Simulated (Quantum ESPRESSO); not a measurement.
# Which phonons couple to the electrons of Pt

Pt in the cubic space group Fm3̄m, with a = 3.891 Å. Computed with LDA in Quantum ESPRESSO: phonons by linear response on 4 × 4 × 4 wavevectors, at the computed lattice constants.

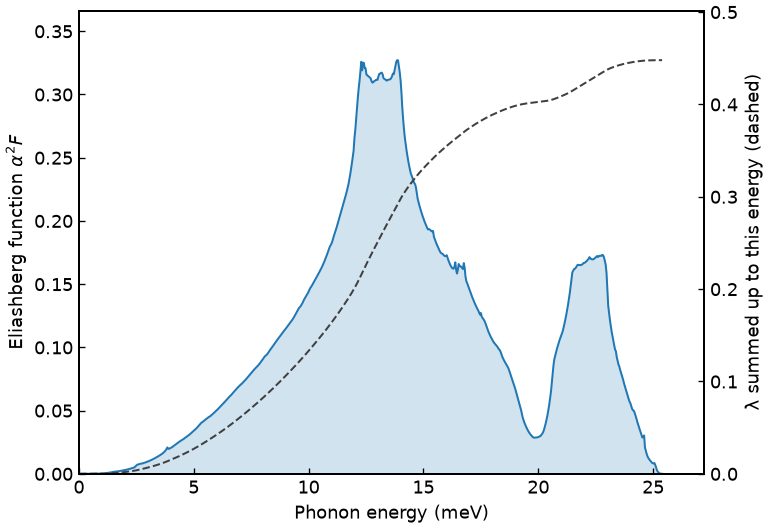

α²F counts the phonons at each energy, weighted by how strongly they scatter electrons at the Fermi level; λ is twice the integral of α²F(ω)/ω. The dashed line ends at λ = 0.45. Phonons under 12.5 meV supply half of it. The logarithmic mean of the phonon energies, weighted by the coupling, is 11.3 meV. With μ* = 0.1 for the Coulomb repulsion the Allen–Dynes formula turns these numbers into a superconducting transition near 1 K, an estimate that depends strongly on λ and μ*.

Spin–orbit coupling is left out; with Pt in the crystal it can change these values noticeably.

Wall times in the study that this comes from, which may hold more runs than are used here (LDA, Pt, 1 atom, k-mesh 16×16×16, cutoff 84 Ry, q-mesh 4×4×4), on shared hosts:

| program | run | hardware | wall time |
| --- | --- | --- | --- |
| Quantum ESPRESSO's ph.x | phonons by linear response | 4 MPI ranks of Arm Neoverse V1 | 58 min |
| Quantum ESPRESSO's matdyn.x | phonon density of states, Eliashberg function | 1 thread of Arm Neoverse V1 | 33 s |

Each time is that of one step. Some steps read the files of earlier runs, which need not all be listed here.

[This study's Quantum ESPRESSO runs used version 7.5.]
